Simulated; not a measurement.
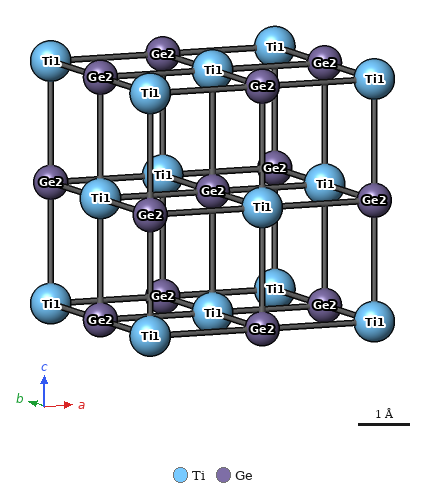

**Figure 1.** The starting structure (ball-and-stick view of the cell 4 times as large as that of the calculation, set on its symmetry axes, seen slightly off an axis; atoms are numbered from 1 in the order of the input). Near neighbours in the crystal (not all of them lie inside the picture): Ti has 6 Ge at 2.43 Å; Ge has 6 Ti at 2.43 Å.

## Geometry relaxation, with input and output: TiGe (part 1 of 2)

- system: TiGe (Fm-3m, 2 atoms in the cell)
- method: DFT PBE, scalar-relativistic, plane waves, PAW, no spin polarisation

The structure was made by swapping elements on the sites of another compound; it need not be a known phase. It belongs to a series of runs on one base structure; here: C -> Ge on all its sites, cell and atoms relaxed. Figures and captions count atoms from 1; the log counts them from 0 in places.

## Input file
```yaml
crystal:
  lattice:
    - [0.0, 2.4291534764, 2.4291534764]
    - [2.4291534764, 0.0, 2.4291534764]
    - [2.4291534764, 2.4291534764, 0.0]
  atoms:
    - { symbol: Ti, position: [0.0, 0.0, 0.0] }
    - { symbol: Ge, position: [0.5, 0.5, 0.5] }
basis:
  ecutwfc: 420
kpoints:
  mp_grid: { grid: [8, 8, 8] }
hamiltonian:
  xc: pbe
scf:
  occupations: { method: gaussian, width: 0.1 }
output:
  forces: true
  stress: true
  eigenvalues: true
relax:
  adjacent_minimum: "off"
  f_tol: 0.05
  max_steps: 60
  cell: { stress_tol: 0.5 }
```

Launched with:
```bash
dft run input.yaml --threads 1 --pin off --max-ram 2560MiB --backend cpu --events-out ev --progress --plain --runs-dir out
```

## Log
```
Engine: dft, aarch64-unknown-linux-gnu
Pseudopotentials: kind: paw
Pseudopotential: Ti, paw, valence charge 12, recommended cutoff 420 eV (normal), Ti.paw
Pseudopotential: Ge, paw, valence charge 14, recommended cutoff 420 eV (normal), Ge.paw
Functional definition: PBE
  parameter kappa = 0.804
  parameter beta = 0.06672455060314922
  exchange = pbe_x(kappa = kappa, mu = beta*pi^2/3)
  correlation = pbe_c(beta = beta)
Crystal: 2 atoms, lattice volume = 28.668 Å³
Basis set: ecut = 420 eV, 537 PW (Γ), exchange–correlation on 48×48×48 points (8 copies of the dense FFT grid, shifted against one another)
Bands: 17, of which v1, the nominal top of the filled ones, is band 13 counted from 1 (12 counted from 0)
Symmetry: 48 space group operations
Space group: Fm-3m (ITA 225), of the structure as read, at distance tolerance 3.1e-5 Å
k-points: 29 of 512
Non-local potential: Ti, projectors of the file, l = 0: 3, l = 1: 2, l = 2: 3, l = 3: 1
Non-local potential: Ge, projectors of the file, l = 0: 2, l = 1: 2, l = 2: 3, l = 3: 1
PAW form: soft (Blöchl's): semilocal exchange-correlation on the pseudo side does not see the compensation charge
PAW one-centre angular grid: Ti, 590 points (default); XC on 64 Gauss nodes
PAW one-centre angular grid: Ge, 590 points (default); XC on 64 Gauss nodes
Initial density: superposition of atomic densities (neutral atoms: chi_scale 0, normalization atom), corrected by the library's trained network
Initial wavefunctions: pseudopotential atomic-orbital guess
Functional: x = pbe(κ = 0.804, μ = 0.2195149727645171), c = pbe(β = 0.06672455060314922)
SCF iter   1: F=—  HF=-6795.053773 eV  |F-HF|=—  |Δ(HF+E_count)|=         —  Δρ=4.83e-3  dr2=6.47e-3  ethr=1.77e-3  ⟨swp⟩=4.8  Hψ=2062  notcnv=0
preconditioner: auto → none  [insulator: Δε(μ)=0.157 eV  Ē_g=22.237 eV  σ=0.100 eV  W_gap=0.71  n_scr=14 (ndim 8)  ℏωp=34.0 eV  f_vac=0.000  D(μ)=0.23/eV (n_scr^D=0)  ε∞_Penn≈3.3]
SCF iter   2: F=—  HF=-6795.052271 eV  |F-HF|=—  |Δ(HF+E_count)|=   1.50e-3  Δρ=2.27e-3  dr2=1.03e-3  ethr=2.49e-5  ⟨swp⟩=1.0  Hψ=725  notcnv=0
SCF iter   3: F=—  HF=-6795.052195 eV  |F-HF|=—  |Δ(HF+E_count)|=   7.64e-5  Δρ=4.92e-4  dr2=3.65e-5  ethr=3.95e-6  ⟨swp⟩=2.1  Hψ=747  notcnv=0
SCF iter   4: F=—  HF=-6795.052176 eV  |F-HF|=—  |Δ(HF+E_count)|=   1.89e-5  Δρ=1.33e-4  dr2=1.42e-6  ethr=1.40e-7  ⟨swp⟩=2.0  Hψ=747  notcnv=0
iter 5 did not close the SCF: its close was put off for the readings that it lacked (scf_convergence_deferred on its scf_iter line)
SCF iter   5: F=-6795.052177 eV  HF=-6795.052177 eV  |F-HF|=1.52e-9  |Δ(HF+E_count)|=   7.04e-7  Δρ=1.29e-5  dr2=2.04e-8  ethr=5.47e-9  ⟨swp⟩=2.0  Hψ=592  notcnv=0
SCF iter   6: F=-6795.052177 eV  HF=-6795.052177 eV  |F-HF|=3.64e-12  |Δ(HF+E_count)|=   4.72e-9  Δρ=1.39e-6  dr2=3.01e-10  ethr=7.84e-11  ⟨swp⟩=2.1  Hψ=1501  notcnv=0
SCF 1 converged in 6 iterations: F = -6795.052177 eV  dr2 = 3.01e-10
  greatest PAW one-centre occupation: 0.999 electrons in one spin orbital (limit 2), on the Ti atom at site 0 (counted from 0), in its partial waves of l = 0
relax step   1: F+E_penalty+E_count = -6795.05217683 eV  Δ(F+E_penalty+E_count) = +0.000e0 eV  max|allowed force component| = 1.183e-29 eV/Å  Δτ_max = 0.0000 Å  P = +32.781 GPa  Ω = 28.668 Å³  (6 SCF iters, dr2 threshold 1.00e-7 eV, accepted)
Crystal: 2 atoms, lattice volume = 33.068 Å³
Basis set: ecut = 420 eV, 645 PW (Γ), exchange–correlation on 48×48×48 points (8 copies of the dense FFT grid, shifted against one another)
Initial density: handed on by an earlier stage of this run
Initial wavefunctions: those handed on with the density
iter 1 solved again at ethr=1.56e-4 eV; its pass at ethr=3.10e-3 eV (dr2=4.06e-2 eV) is discarded
SCF iter   1: F=—  HF=-6795.564387 eV  |F-HF|=—  |Δ(HF+E_count)|=         —  Δρ=9.23e-3  dr2=4.06e-2  ethr=1.56e-4  ⟨swp⟩=1.0  Hψ=2841  notcnv=0
preconditioner: auto → Kerker (q_TF=auto, 2.621 Å⁻¹)  [metal: Δε(μ)=0.019 eV  Ē_g=17.332 eV  σ=0.100 eV  W_gap=0.10  n_scr=14 (ndim 8)  ℏωp=27.4 eV  f_vac=0.000  D(μ)=0.66/eV (n_scr^D=0)]
SCF iter   2: F=—  HF=-6795.559995 eV  |F-HF|=—  |Δ(HF+E_count)|=   4.39e-3  Δρ=4.88e-3  dr2=1.20e-2  ethr=1.56e-4  ⟨swp⟩=2.0  Hψ=615  notcnv=0
SCF iter   3: F=—  HF=-6795.557814 eV  |F-HF|=—  |Δ(HF+E_count)|=   2.18e-3  Δρ=1.37e-3  dr2=6.43e-4  ethr=4.63e-5  ⟨swp⟩=3.0  Hψ=769  notcnv=0
SCF iter   4: F=—  HF=-6795.557433 eV  |F-HF|=—  |Δ(HF+E_count)|=   3.81e-4  Δρ=4.07e-4  dr2=3.99e-5  ethr=2.47e-6  ⟨swp⟩=2.0  Hψ=742  notcnv=0
SCF iter   5: F=—  HF=-6795.557445 eV  |F-HF|=—  |Δ(HF+E_count)|=   1.18e-5  Δρ=9.68e-5  dr2=1.72e-6  ethr=1.54e-7  ⟨swp⟩=2.0  Hψ=765  notcnv=0
SCF iter   6: F=-6795.557446 eV  HF=-6795.557446 eV  |F-HF|=5.06e-8  |Δ(HF+E_count)|=   6.46e-7  Δρ=2.04e-5  dr2=1.46e-7  ethr=7.69e-10  ⟨swp⟩=5.3  Hψ=2220  notcnv=0
SCF 2 converged in 6 iterations: F = -6795.557446 eV  dr2 = 1.46e-7
relax step   2: F+E_penalty+E_count = -6795.55744565 eV  Δ(F+E_penalty+E_count) = -5.053e-1 eV  max|allowed force component| = 1.196e-28 eV/Å  Δτ_max = 0.0000 Å  P = +6.861 GPa  Ω = 33.068 Å³  energy of the carried Pulay correction = -9.568e-4 eV  (6 SCF iters, dr2 threshold 2.00e-7 eV, accepted)
Crystal: 2 atoms, lattice volume = 34.467 Å³
iter 1 solved again at ethr=7.85e-6 eV; its pass at ethr=3.10e-3 eV (dr2=2.04e-3 eV) is discarded
SCF iter   1: F=—  HF=-6795.593191 eV  |F-HF|=—  |Δ(HF+E_count)|=         —  Δρ=2.02e-3  dr2=1.98e-3  ethr=7.85e-6  ⟨swp⟩=1.6  Hψ=2908  notcnv=0
preconditioner: auto → Kerker (q_TF=auto, 2.603 Å⁻¹)  [metal: Δε(μ)=0.034 eV  Ē_g=16.975 eV  σ=0.100 eV  W_gap=0.19  n_scr=14 (ndim 8)  ℏωp=26.8 eV  f_vac=0.000  D(μ)=0.65/eV (n_scr^D=0)]
SCF iter   2: F=—  HF=-6795.592989 eV  |F-HF|=—  |Δ(HF+E_count)|=   2.01e-4  Δρ=1.10e-3  dr2=6.05e-4  ethr=7.60e-6  ⟨swp⟩=1.3  Hψ=503  notcnv=0
SCF iter   3: F=—  HF=-6795.592888 eV  |F-HF|=—  |Δ(HF+E_count)|=   1.01e-4  Δρ=3.14e-4  dr2=3.14e-5  ethr=2.33e-6  ⟨swp⟩=2.6  Hψ=756  notcnv=0
SCF iter   4: F=—  HF=-6795.592853 eV  |F-HF|=—  |Δ(HF+E_count)|=   3.51e-5  Δρ=9.86e-5  dr2=2.27e-6  ethr=1.21e-7  ⟨swp⟩=2.0  Hψ=749  notcnv=0
iter 5 did not close the SCF: its close was put off for the readings that it lacked (scf_convergence_deferred on its scf_iter line)
SCF iter   5: F=-6795.592854 eV  HF=-6795.592854 eV  |F-HF|=1.12e-8  |Δ(HF+E_count)|=   1.16e-6  Δρ=2.55e-5  dr2=1.48e-7  ethr=8.74e-9  ⟨swp⟩=2.0  Hψ=762  notcnv=0
SCF iter   6: F=-6795.592854 eV  HF=-6795.592854 eV  |F-HF|=2.36e-9  |Δ(HF+E_count)|=   4.46e-8  Δρ=5.62e-6  dr2=1.25e-8  ethr=5.69e-10  ⟨swp⟩=2.1  Hψ=1887  notcnv=0
SCF 3 converged in 6 iterations: F = -6795.592854 eV  dr2 = 1.25e-8
relax step   3: F+E_penalty+E_count = -6795.59285415 eV  Δ(F+E_penalty+E_count) = -3.541e-2 eV  max|allowed force component| = 6.574e-30 eV/Å  Δτ_max = 0.0000 Å  P = +1.483 GPa  Ω = 34.467 Å³  energy of the carried Pulay correction = -1.233e-3 eV  (6 SCF iters, dr2 threshold 2.00e-7 eV, accepted)
Crystal: 2 atoms, lattice volume = 34.873 Å³
Basis set: ecut = 420 eV, 701 PW (Γ), exchange–correlation on 48×48×48 points (8 copies of the dense FFT grid, shifted against one another)
iter 1 solved again at ethr=1.39e-6 eV; its pass at ethr=3.10e-3 eV (dr2=3.62e-4 eV) is discarded
SCF iter   1: F=—  HF=-6795.594808 eV  |F-HF|=—  |Δ(HF+E_count)|=         —  Δρ=5.24e-4  dr2=1.31e-4  ethr=1.39e-6  ⟨swp⟩=2.0  Hψ=2697  notcnv=0
preconditioner: auto → Kerker (q_TF=auto, 2.598 Å⁻¹)  [metal: Δε(μ)=0.035 eV  Ē_g=16.889 eV  σ=0.100 eV  W_gap=0.20  n_scr=14 (ndim 8)  ℏωp=26.7 eV  f_vac=0.000  D(μ)=0.65/eV (n_scr^D=0)]
SCF iter   2: F=—  HF=-6795.594770 eV  |F-HF|=—  |Δ(HF+E_count)|=   3.80e-5  Δρ=2.98e-4  dr2=4.34e-5  ethr=5.04e-7  ⟨swp⟩=1.3  Hψ=503  notcnv=0
SCF iter   3: F=—  HF=-6795.594763 eV  |F-HF|=—  |Δ(HF+E_count)|=   7.45e-6  Δρ=5.83e-5  dr2=9.35e-7  ethr=1.67e-7  ⟨swp⟩=2.0  Hψ=590  notcnv=0
iter 4 did not close the SCF: its close was put off for the readings that it lacked (scf_convergence_deferred on its scf_iter line)
SCF iter   4: F=-6795.594762 eV  HF=-6795.594762 eV  |F-HF|=4.15e-8  |Δ(HF+E_count)|=   2.15e-7  Δρ=2.35e-5  dr2=1.22e-7  ethr=3.59e-9  ⟨swp⟩=2.0  Hψ=752  notcnv=0
iter 5 did not close the SCF: its close was put off for the readings that it lacked (scf_convergence_deferred on its scf_iter line)
SCF iter   5: F=-6795.594762 eV  HF=-6795.594762 eV  |F-HF|=6.56e-9  |Δ(HF+E_count)|=   2.33e-8  Δρ=8.51e-6  dr2=1.86e-8  ethr=4.70e-10  ⟨swp⟩=2.1  Hψ=746  notcnv=0
SCF iter   6: F=-6795.594762 eV  HF=-6795.594762 eV  |F-HF|=2.64e-11  |Δ(HF+E_count)|=   7.96e-9  Δρ=2.11e-6  dr2=1.69e-9  ethr=7.17e-11  ⟨swp⟩=1.0  Hψ=1492  notcnv=0
SCF 4 converged in 6 iterations: F = -6795.594762 eV  dr2 = 1.69e-9
relax step   4: F+E_penalty+E_count = -6795.59476250 eV  Δ(F+E_penalty+E_count) = -1.908e-3 eV  max|allowed force component| = 1.696e-29 eV/Å  Δτ_max = 0.0000 Å  P = +0.095 GPa  Ω = 34.873 Å³  energy of the carried Pulay correction = -1.311e-3 eV  (6 SCF iters, dr2 threshold 2.00e-7 eV, accepted)
Basis set: ecut = 420 eV, 701 PW (Γ), exchange–correlation on 50×50×50 points (8 copies of the dense FFT grid, shifted against one another)
Initial wavefunctions: pseudopotential atomic-orbital guess (no wavefunctions were taken with the density)
iter 1 solved again at ethr=3.90e-7 eV; its pass at ethr=3.10e-3 eV (dr2=1.01e-4 eV) is discarded
SCF iter   1: F=—  HF=-6795.583046 eV  |F-HF|=—  |Δ(HF+E_count)|=         —  Δρ=3.49e-3  dr2=1.03e-4  ethr=3.90e-7  ⟨swp⟩=2.4  Hψ=3196  notcnv=0
preconditioner: auto → Kerker (q_TF=auto, 2.598 Å⁻¹)  [metal: Δε(μ)=0.039 eV  Ē_g=16.875 eV  σ=0.100 eV  W_gap=0.21  n_scr=14 (ndim 8)  ℏωp=26.7 eV  f_vac=0.000  D(μ)=0.64/eV (n_scr^D=0)]
SCF iter   2: F=—  HF=-6795.595285 eV  |F-HF|=—  |Δ(HF+E_count)|=   1.22e-2  Δρ=1.77e-3  dr2=2.71e-5  ethr=3.90e-7  ⟨swp⟩=2.0  Hψ=737  notcnv=0
SCF iter   3: F=—  HF=-6795.599141 eV  |F-HF|=—  |Δ(HF+E_count)|=   3.86e-3  Δρ=2.95e-4  dr2=1.33e-6  ethr=1.04e-7  ⟨swp⟩=3.0  Hψ=819  notcnv=0
SCF iter   4: F=—  HF=-6795.599239 eV  |F-HF|=—  |Δ(HF+E_count)|=   9.74e-5  Δρ=2.10e-5  dr2=1.91e-7  ethr=5.11e-9  ⟨swp⟩=2.0  Hψ=736  notcnv=0
SCF iter   5: F=—  HF=-6795.599239 eV  |F-HF|=—  |Δ(HF+E_count)|=   3.79e-8  Δρ=1.00e-5  dr2=5.24e-8  ethr=7.34e-10  ⟨swp⟩=2.0  Hψ=654  notcnv=0
SCF iter   6: F=-6795.599239 eV  HF=-6795.599239 eV  |F-HF|=6.75e-10  |Δ(HF+E_count)|=   9.47e-9  Δρ=1.79e-6  dr2=1.06e-9  ethr=7.69e-12  ⟨swp⟩=3.0  Hψ=1971  notcnv=0
SCF 5 converged in 6 iterations: F = -6795.599239 eV  dr2 = 1.06e-9
relax step   5: F+E_penalty+E_count = -6795.59923882 eV  Δ(F+E_penalty+E_count) = -4.476e-3 eV  max|allowed force component| = 1.427e-29 eV/Å  Δτ_max = 0.0000 Å  P = +0.416 GPa  Ω = 34.873 Å³  stress off target by 4.16e-1 GPa  SCF on the basis re-selected at this cell (its energy is not comparable with the rows above)  (6 SCF iters)
```

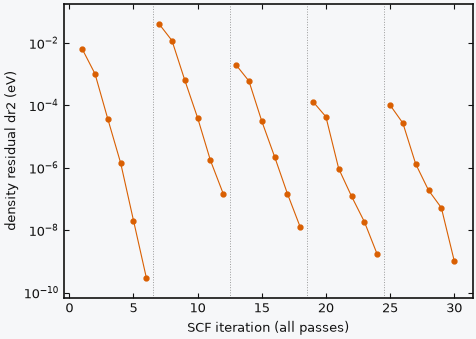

**Figure 2.** Convergence of the self-consistent field: density residual dr2 against the SCF iteration. The dotted lines part the SCF passes of the relaxation: geometry steps, rejected trials and re-solves on a re-selected basis. The 5 passes take 6 iterations each, 30 in all.

The PBE cell relaxation behind this (2 atoms in its input) needed 4.7 s of wall time on one thread of Arm Neoverse V2, with a peak memory of 0.31 GiB. The host was shared with other jobs. The program was a development build.
